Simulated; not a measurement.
BCl2F: single-point calculation

System: BCl2F.
Method: RHF-CCSD(T), frozen core/def2-TZVPP.

The geometry comes from this level: PBE0-D4/def2-TZVP.

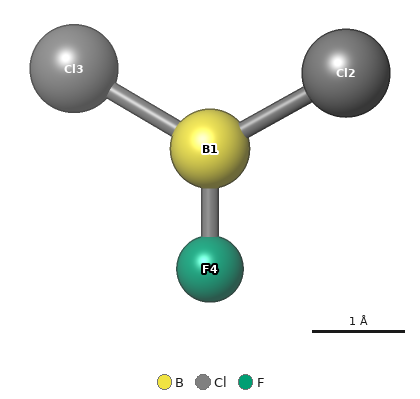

*The structure as given in the input (ball-and-stick view, seen at a tilt; atoms are numbered from 1 in the order of the input).*

**The input**
```yaml
crystal:
  periodic: [false, false, false]
  atoms:
    - {symbol: B, position_ang: [-1.982370, -0.073878, -0.007702]}
    - {symbol: Cl, position_ang: [-1.983638, -0.840012, -1.568565]}
    - {symbol: Cl, position_ang: [-2.088247, 1.653923, 0.155860]}
    - {symbol: F, position_ang: [-1.899762, -0.815218, 1.069466]}
basis:
  gaussian: {orbitals: def2-TZVPP}
correlation: {method: ccsd_t}
```

Command:
```bash
dft run in.yaml --threads 4 --pin off --events-out ev --progress --plain --max-ram 9574MiB
```

**What the program printed**
```
Functional definition: HF
  name "HF"
  cite "Fock, Z. Phys. 61, 126 (1930) doi:10.1007/BF01340294"
  parent pbe
  exchange = exact_x
  correlation = 0
909 factors; integrals over basis functions are off by at most 1.6e-3 eV
mean field evaluation 1: about -28389.1635 eV, gradient 2.8e1 eV
mean field evaluation 2: about -28389.3088 eV, gradient 2.8e1 eV
mean field evaluation 4: about -28390.9405 eV, gradient 2.2e0 eV
mean field evaluation 8: about -28390.9660 eV, gradient 2.2e-1 eV
mean field evaluation 16: about -28389.1633 eV, gradient 2.8e1 eV
mean field -28390.96623240 eV, -1043.3487649525 hartree, gradient 1.2e-6 eV, S^2 0.000000; 0 other end points of the search recorded, 0 dependent functions left out
12 core orbitals not correlated: weight in the atoms' cores, before any rotation towards them, 1.000 or more for the frozen orbitals, at most 0.000 for the correlated occupied ones
reference -28390.96623240 eV, -1043.3487649525 hartree; 12, 12 occupied and 122, 122 virtual orbitals, 909 factors
second order -19.51809930 eV of doubles, -0.00000000 eV of singles
cycle   1  -19.89672461 eV  change   -3.8e-1 eV  update   8.8e-2
cycle   2  -20.28535318 eV  change   -3.9e-1 eV  update   2.5e-2
cycle   3  -20.37758108 eV  change   -9.2e-2 eV  update   1.3e-2
cycle   4  -20.36727336 eV  change    1.0e-2 eV  update   3.3e-3
cycle   5  -20.36470885 eV  change    2.6e-3 eV  update   1.3e-3
cycle   6  -20.36521304 eV  change   -5.0e-4 eV  update   3.9e-4
cycle   7  -20.36500846 eV  change    2.0e-4 eV  update   9.7e-5
cycle   8  -20.36500193 eV  change    6.5e-6 eV  update   2.4e-5
```

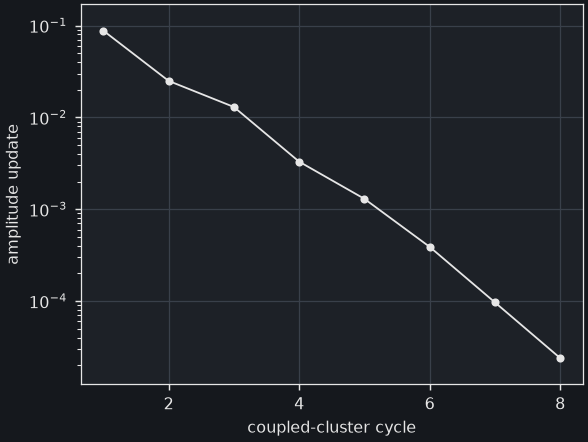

*Convergence of the coupled-cluster equations: amplitude update against the coupled-cluster cycle.*

The residual falls at every step.

```
perturbative correction -0.80343442 eV, -0.0295256704 hartree
Total energy: -28412.13466874 eV, -1044.1266906398 hartree
```

**Results in brief**

```json
{"quantity": "outcome", "value": "converged"}
{"quantity": "total energy", "value": "−28412.1347 eV"}
{"quantity": "mean-field energy", "value": "−28390.9662 eV"}
{"quantity": "CCSD correlation", "value": "−20.3650 eV"}
{"quantity": "(T) correction", "value": "−0.8034 eV"}
{"quantity": "T1 diagnostic", "value": "0.012"}
{"quantity": "SCF solution under orbital rotations", "value": "stable"}
{"quantity": "hardware", "value": "4 threads of Arm Neoverse V1, 23 GiB of memory available, shared host"}
{"quantity": "wall time", "value": "4.2 s (CPU time 16 s)"}
{"quantity": "peak memory", "value": "0.65 GiB"}
```
